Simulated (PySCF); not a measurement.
**Gallium monofluoride (GaF): electronic excitations at several levels of theory**

Aim: compute the electronic excitations of Gallium monofluoride (GaF) (`[F][Ga]`) at several levels, and see how far they spread and what each costs.

Programs: PySCF 2.14.0, with density-fitted response routines of our own. Each step states its level of theory. These are calculated values for one molecule in the gas phase, unless marked as measured. Atoms are numbered from 0 throughout.

**What was measured.**

From NIST CCCBDB Release 22 (SRD 101), experimental dipoles, for the gas: dipole moment 2.45 D.

From Huber, Herzberg, Constants of Diatomic Molecules, NIST Chemistry WebBook, for the gas: excitation to A 3Pi0+ 4.1046 eV; excitation to B 3Pi1 4.1445 eV; excitation to C 1Pi 5.8726 eV.

How close the calculation comes is told below.

**1. The molecule as given**

2 atoms, charge 0, multiplicity 1; geometry from: GFN2-xTB. The atoms were then displaced at random by about 0.03 Å, so the start is not that level's minimum.

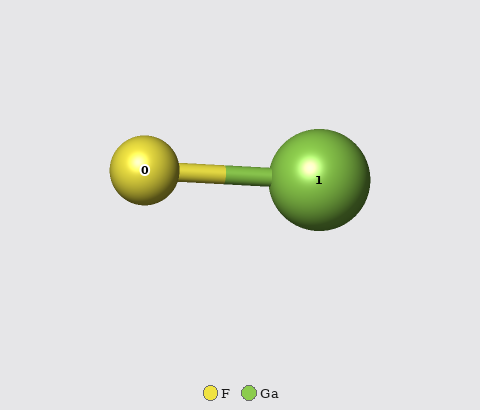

The starting geometry (fluorine yellow, gallium green), atoms numbered.

**2. Optimising the geometry at PBE0-D3(BJ)/def2-SVP**

Job settings and geometry (Å):

```
{"job": {"xc": "PBE0", "basis": "def2-SVP", "d3": "d3bj", "grid": 1, "shake": 0.03, "kind": "geom"}, "charge": 0, "multiplicity": 1}
F      0.963170    -0.083510     0.008130
Ga    -0.913460    -0.004200    -0.030350
```

On the command line:

```
$ OMP_NUM_THREADS=1 python probes_run.py task.json out
```

This one command runs all jobs of the session in turn.

The log of the run:

```text
step   0  E = -2024.06914453  max force = 0.035602
step   1  E = -2024.07277000  max force = 0.004002
step   2  E = -2024.07280558  max force = 0.001237
step   3  E = -2024.07281299  max force = 0.000149
optimisation converged
```

Wall time 3.9 s (1 thread of Arm Neoverse N1, shared host); peak memory 0.24 GiB.

Step by step:

```tsv
step	energy from step 0 (eV)	largest force component (eV/Å)
0	0.0000	1.8307
1	-0.0987	0.2058
2	-0.0996	0.0636
3	-0.0998	0.0077
```

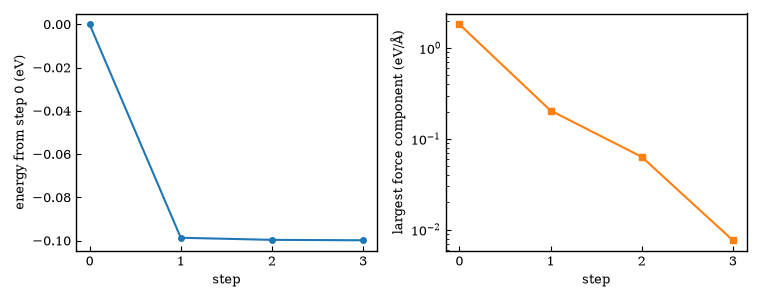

Energy and force, step by step.

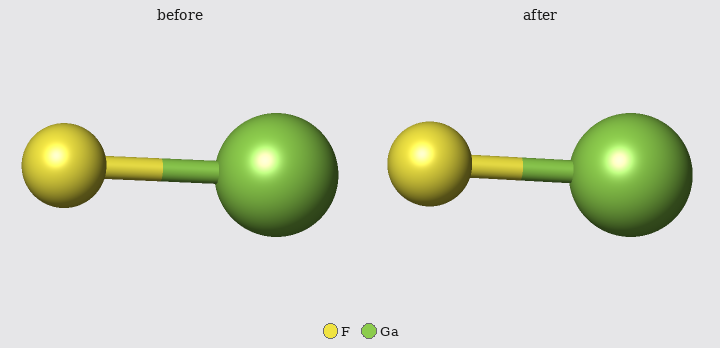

The geometry before (left) and after (right).

The bond:

```tsv
bond	before (Å)	after (Å)	change (Å)
F0–Ga1	1.879	1.779	-0.100
```

The next job starts from the end point, and lists it.

```tsv
at the end point	value
point group (found at 0.08 Å tolerance)	Cinfv
rotational constants (GHz, main isotopes)	10.725, 10.725
dipole moment (D)	1.88
```

**3. Ultraviolet spectrum: PBE0/aug-cc-pVDZ**

Job settings and geometry (Å):

```
{"job": {"kind": "uv", "xc": "PBE0", "basis": "aug-cc-pVDZ"}, "charge": 0, "multiplicity": 1}
F      0.913651    -0.073511     0.002527
Ga    -0.863941    -0.014199    -0.024747
```

Level: TDDFT PBE0/aug-cc-pVDZ, vertical, gas phase, core orbitals frozen in the response.

The log of the run:

```text
coarse grid: 12720 points
cycle   1  E = -2024.3050607214  dE = -5.066e-01  |g| = 6.339e-01  |ddm| = 1.876e+00
cycle   2  E = -2023.8044076661  dE =  5.007e-01  |g| = 1.777e+00  |ddm| = 2.904e+00
cycle   3  E = -2024.3859616122  dE = -5.816e-01  |g| = 3.102e-02  |ddm| = 1.973e+00
cycle   4  E = -2024.3861356035  dE = -1.740e-04  |g| = 1.730e-02  |ddm| = 1.106e-01
cycle   5  E = -2024.3861954295  dE = -5.983e-05  |g| = 3.095e-03  |ddm| = 3.342e-02
cycle   6  E = -2024.3861978394  dE = -2.410e-06  |g| = 2.611e-04  |ddm| = 8.548e-03
final grid: 24896 points
cycle   7  E = -2024.3861257016  dE =  1.350e-08  |g| = 4.612e-04  |ddm| = 1.481e-03
cycle   8  E = -2024.3861256101  dE =  9.157e-08  |g| = 8.706e-04  |ddm| = 1.649e-03
cycle   9  E = -2024.3861257404  dE = -1.304e-07  |g| = 1.621e-05  |ddm| = 1.004e-03
cycle  10  E = -2024.3861257405  dE = -6.730e-11  |g| = 2.395e-06  |ddm| = 5.238e-05
converged SCF energy = -2024.3861257405

Static polarisability (au): isotropic 32.902, principal 32.002 32.002 34.700

Singlet excitations
state   eV       nm        f      main configurations
  1   5.6739    218.5   0.26737   H->L 0.97
  2   5.6739    218.5   0.26737   H->L+1 0.97
  3   7.0806    175.1   0.30662   H->L+2 0.94
  4   7.4888    165.6   0.00000   H-1->L 0.49, H-2->L+1 0.49
  5   7.5644    163.9   0.00000   H-2->L+1 0.48, H-1->L 0.48
  6   7.5645    163.9   0.00000   H-1->L+1 0.48, H-2->L 0.48
  7   7.5927    163.3   0.00000   H->L+3 0.98
  8   8.0035    154.9   0.00002   H->L+5 0.55, H->L+4 0.43
  9   8.0035    154.9   0.00002   H->L+4 0.55, H->L+5 0.43
 10   8.2855    149.6   0.02038   H-2->L 0.34, H-1->L+1 0.34, H->L+6 0.26

Triplet excitations (Tamm-Dancoff, eV): 3.8184 3.8184 6.1345 7.1198
```

Run time: 2.5 s. Hardware: 1 thread of Arm Neoverse N1, shared host; peak memory 0.26 GiB.

The orbitals next to the gap, with their largest atomic shares:

```tsv
orbital	eV	atoms
HOMO−3	-12.50	F0 80 %, Ga1 20 %
HOMO−2	-10.59	F0 94 %, Ga1 6 %
HOMO−1	-10.59	F0 94 %, Ga1 6 %
HOMO	-7.87	Ga1 77 %, F0 23 %
LUMO	-1.48	Ga1 93 %, F0 7 %
LUMO+1	-1.48	Ga1 93 %, F0 7 %
LUMO+2	0.11	Ga1 95 %, F0 5 %
```

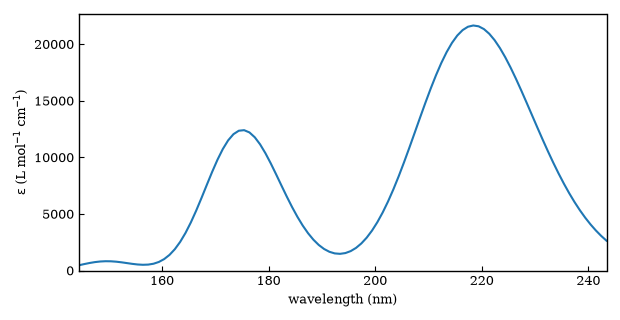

Absorption spectrum: each of the 10 states is a Gaussian band of 0.4 eV half-width at 1/e. Beyond the last state computed it falls off for lack of states.

Further results of this job:

```tsv
property	computed	measured
dipole moment (D)	2.29	2.45
polarisability (Å³)	4.88	–
HOMO–LUMO gap (eV)	6.39	–
−ε(HOMO) (eV)	7.87	–
```

Measured: gas; NIST CCCBDB Release 22 (SRD 101), experimental dipoles.

Measured excitation energies, for comparison:

```tsv
state	eV	kind
A 3Pi0+	4.10	Te (adiabatic, minimum to minimum, no zero-point energy)
B 3Pi1	4.14	Te (adiabatic, minimum to minimum, no zero-point energy)
C 1Pi	5.87	Te (adiabatic, minimum to minimum, no zero-point energy)
```

Sources: gas; Huber, Herzberg, Constants of Diatomic Molecules, NIST Chemistry WebBook.

**4. TDDFT and polarisability: PBE0/aug-cc-pVTZ**

Job settings and geometry (Å):

```
{"job": {"kind": "uv", "xc": "PBE0", "basis": "aug-cc-pVTZ"}, "charge": 0, "multiplicity": 1}
F      0.913651    -0.073511     0.002527
Ga    -0.863941    -0.014199    -0.024747
```

Method: TDDFT PBE0/aug-cc-pVTZ, vertical, gas phase, core orbitals frozen in the response.

The log of the run:

```text
coarse grid: 12720 points
cycle   1  E = -2024.3812910940  dE = -4.950e-01  |g| = 7.537e-01  |ddm| = 4.210e+00
cycle   2  E = -2023.7508106819  dE =  6.305e-01  |g| = 2.056e+00  |ddm| = 6.288e+00
cycle   3  E = -2024.4772225147  dE = -7.264e-01  |g| = 1.293e-01  |ddm| = 4.389e+00
cycle   4  E = -2024.4789344653  dE = -1.712e-03  |g| = 7.055e-02  |ddm| = 8.578e-01
cycle   5  E = -2024.4795197388  dE = -5.853e-04  |g| = 1.062e-02  |ddm| = 2.635e-01
cycle   6  E = -2024.4795431365  dE = -2.340e-05  |g| = 3.688e-04  |ddm| = 4.067e-02
cycle   7  E = -2024.4795431976  dE = -6.110e-08  |g| = 1.278e-04  |ddm| = 4.803e-03
final grid: 24896 points
cycle   8  E = -2024.4795588256  dE = -2.975e-08  |g| = 9.757e-05  |ddm| = 8.990e-04
cycle   9  E = -2024.4795588234  dE =  2.235e-09  |g| = 1.603e-04  |ddm| = 4.499e-04
cycle  10  E = -2024.4795588270  dE = -3.674e-09  |g| = 1.374e-05  |ddm| = 2.899e-04
cycle  11  E = -2024.4795588271  dE = -3.956e-11  |g| = 4.049e-06  |ddm| = 5.335e-05
converged SCF energy = -2024.4795588271

Static polarisability (au): isotropic 33.587, principal 32.887 32.887 34.988

Singlet excitations
state   eV       nm        f      main configurations
  1   5.6177    220.7   0.26460   H->L 0.92
  2   5.6177    220.7   0.26460   H->L+1 0.92
  3   7.0384    176.2   0.30611   H->L+2 0.95
  4   7.2841    170.2   0.00713   H->L+3 0.98
  5   7.5251    164.8   0.00000   H-1->L 0.49, H-2->L+1 0.49
  6   7.5924    163.3   0.00000   H-2->L+1 0.44, H-1->L 0.43
  7   7.5924    163.3   0.00000   H-1->L+1 0.43, H-2->L 0.43
  8   8.1067    152.9   0.00098   H->L+5 0.91
  9   8.1067    152.9   0.00099   H->L+4 0.91
 10   8.3172    149.1   0.03824   H-2->L 0.35, H-1->L+1 0.35, H->L+6 0.22

Triplet excitations (Tamm-Dancoff, eV): 3.7927 3.7927 6.0952 6.9501
```

It took 4.7 s on 1 thread of Arm Neoverse N1, shared host; peak memory 0.34 GiB.

In short: HOMO -7.84 eV, LUMO -1.48 eV; lowest singlet 5.62 eV.

**5. Excited states and response: PBE0/def2-TZVPD**

Job settings and geometry (Å):

```
{"job": {"kind": "uv", "xc": "PBE0", "basis": "def2-TZVPD"}, "charge": 0, "multiplicity": 1}
F      0.913651    -0.073511     0.002527
Ga    -0.863941    -0.014199    -0.024747
```

With the program's defaults for keys left out, this is: TDDFT PBE0/def2-TZVPD, vertical, gas phase, core orbitals frozen in the response.

The log of the run:

```text
coarse grid: 12720 points
cycle   1  E = -2024.3337654295  dE = -4.931e-01  |g| = 9.157e-01  |ddm| = 9.913e-01
cycle   2  E = -2023.6308330508  dE =  7.029e-01  |g| = 2.255e+00  |ddm| = 1.395e+00
cycle   3  E = -2024.4387131747  dE = -8.079e-01  |g| = 2.964e-01  |ddm| = 1.027e+00
cycle   4  E = -2024.4477424227  dE = -9.029e-03  |g| = 9.095e-02  |ddm| = 1.706e-01
cycle   5  E = -2024.4485360564  dE = -7.936e-04  |g| = 1.405e-02  |ddm| = 3.799e-02
cycle   6  E = -2024.4485769593  dE = -4.090e-05  |g| = 6.919e-04  |ddm| = 1.011e-02
cycle   7  E = -2024.4485770905  dE = -1.312e-07  |g| = 1.777e-04  |ddm| = 1.325e-03
final grid: 24896 points
cycle   8  E = -2024.4485656943  dE = -2.810e-08  |g| = 1.868e-04  |ddm| = 3.478e-04
cycle   9  E = -2024.4485656835  dE =  1.075e-08  |g| = 3.313e-04  |ddm| = 2.105e-04
cycle  10  E = -2024.4485656993  dE = -1.577e-08  |g| = 1.486e-05  |ddm| = 1.376e-04
cycle  11  E = -2024.4485656993  dE = -3.502e-11  |g| = 5.350e-06  |ddm| = 1.467e-05
converged SCF energy = -2024.4485656993

Static polarisability (au): isotropic 33.694, principal 32.945 32.945 35.192

Singlet excitations
state   eV       nm        f      main configurations
  1   5.6783    218.3   0.26761   H->L 0.59, H->L+1 0.39
  2   5.6783    218.3   0.26761   H->L+1 0.59, H->L 0.39
  3   7.3465    168.8   0.35138   H->L+2 0.85
  4   7.5357    164.5   0.00000   H-1->L 0.50, H-2->L+1 0.49
  5   7.6052    163.0   0.00000   H-2->L+1 0.43, H-1->L 0.42
  6   7.6052    163.0   0.00000   H-1->L+1 0.43, H-2->L 0.43
  7   7.7458    160.1   0.02974   H->L+3 0.95
  8   8.5754    144.6   0.27904   H-2->L 0.41, H-1->L+1 0.41, H->L+2 0.09
  9   8.7909    141.0   0.00000   H->L+4 0.99
 10   8.7909    141.0   0.00000   H->L+5 0.99

Triplet excitations (Tamm-Dancoff, eV): 3.8039 3.8039 6.1712 7.1809
```

Wall time 4.1 s (1 thread of Arm Neoverse N1, shared host); peak memory 0.34 GiB.

Key values: HOMO -7.83 eV, LUMO -1.41 eV; lowest singlet 5.68 eV.

**6. Comparing the runs: electronic excitations**

Excitations and ground-state properties, with basis size and wall time:

```tsv
run	lowest singlet (eV)	brightest (eV)	f	gap (eV)	α (Å³)	μ (D)	functions	time
PBE0/aug-cc-pVDZ	5.67	7.08	0.307	6.39	4.88	2.29	59	2.5 s
PBE0/aug-cc-pVTZ	5.62	7.04	0.306	6.37	4.98	2.25	105	4.7 s
PBE0/def2-TZVPD	5.68	7.35	0.351	6.42	4.99	2.25	94	4.1 s
```

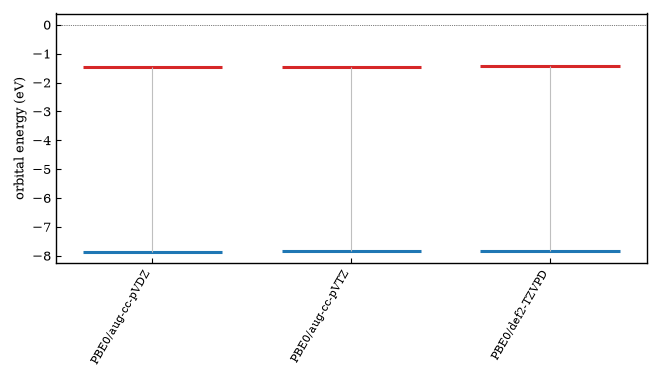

HOMO (blue) and LUMO (red) run by run.

Measured dipole: 2.45 D (gas; NIST CCCBDB Release 22 (SRD 101), experimental dipoles).

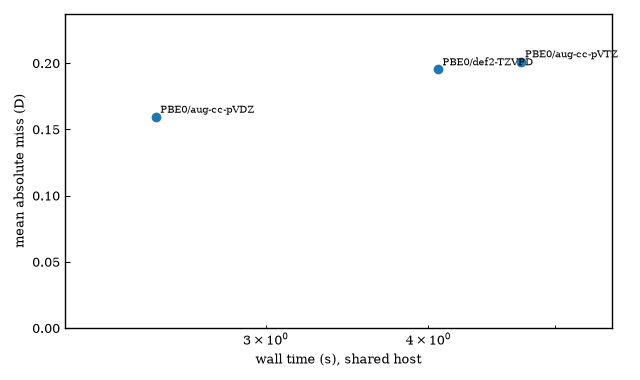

Cost against miss for the measured dipole.

**7. What came out**

| quantity | value |
| --- | --- |
| point group | Cinfv |
| rotational constants (main isotopes) | 10.72, 10.72 GHz |
| lowest singlet (PBE0/aug-cc-pVDZ) | 5.67 eV (219 nm), f = 0.267 |
| brightest single state of those computed | state 3, 7.08 eV, f = 0.307 |
| lowest triplet | 3.82 eV |
| range of the lowest singlet | 5.62 to 5.68 eV |

What this shows: Single values in the summary come from the first run of each kind that ended normally (PBE0/aug-cc-pVDZ), which need not be the best level. Relaxing lowered the energy by 0.100 eV in 3 steps; the close pair that moved most is F0–Ga1, from 1.879 to 1.779 Å. The lowest computed singlet (5.67 eV, vertical) stands against 5.87 eV for the lowest singlet in the measured list, an adiabatic value that should lie below a vertical one; the two are paired by order alone, not by symmetry. The lowest computed triplet (3.82 eV, vertical) stands against 4.10 eV for the lowest triplet in the measured list, an adiabatic value that should lie below a vertical one; the two are paired by order alone, not by symmetry. The first singlet state (HOMO→LUMO 0.97) lies at 5.67 eV and is bright; of the 10 states computed, the strongest absorption comes from states 1 to 2 together at 5.67 eV. The lowest triplet lies 1.86 eV below the lowest singlet (triplets in Tamm-Dancoff, singlets in full TDDFT). The dipole moment, 2.29 D, compares with 2.45 D measured. The lowest singlet runs from 5.62 eV (PBE0/aug-cc-pVTZ) to 5.68 eV (PBE0/def2-TZVPD), while the orbital gap spans 6.37 to 6.42 eV. The lowest state need not be the same one in every run. One molecule ranks no method: errors cancel, and vibration and temperature are missing from all runs.
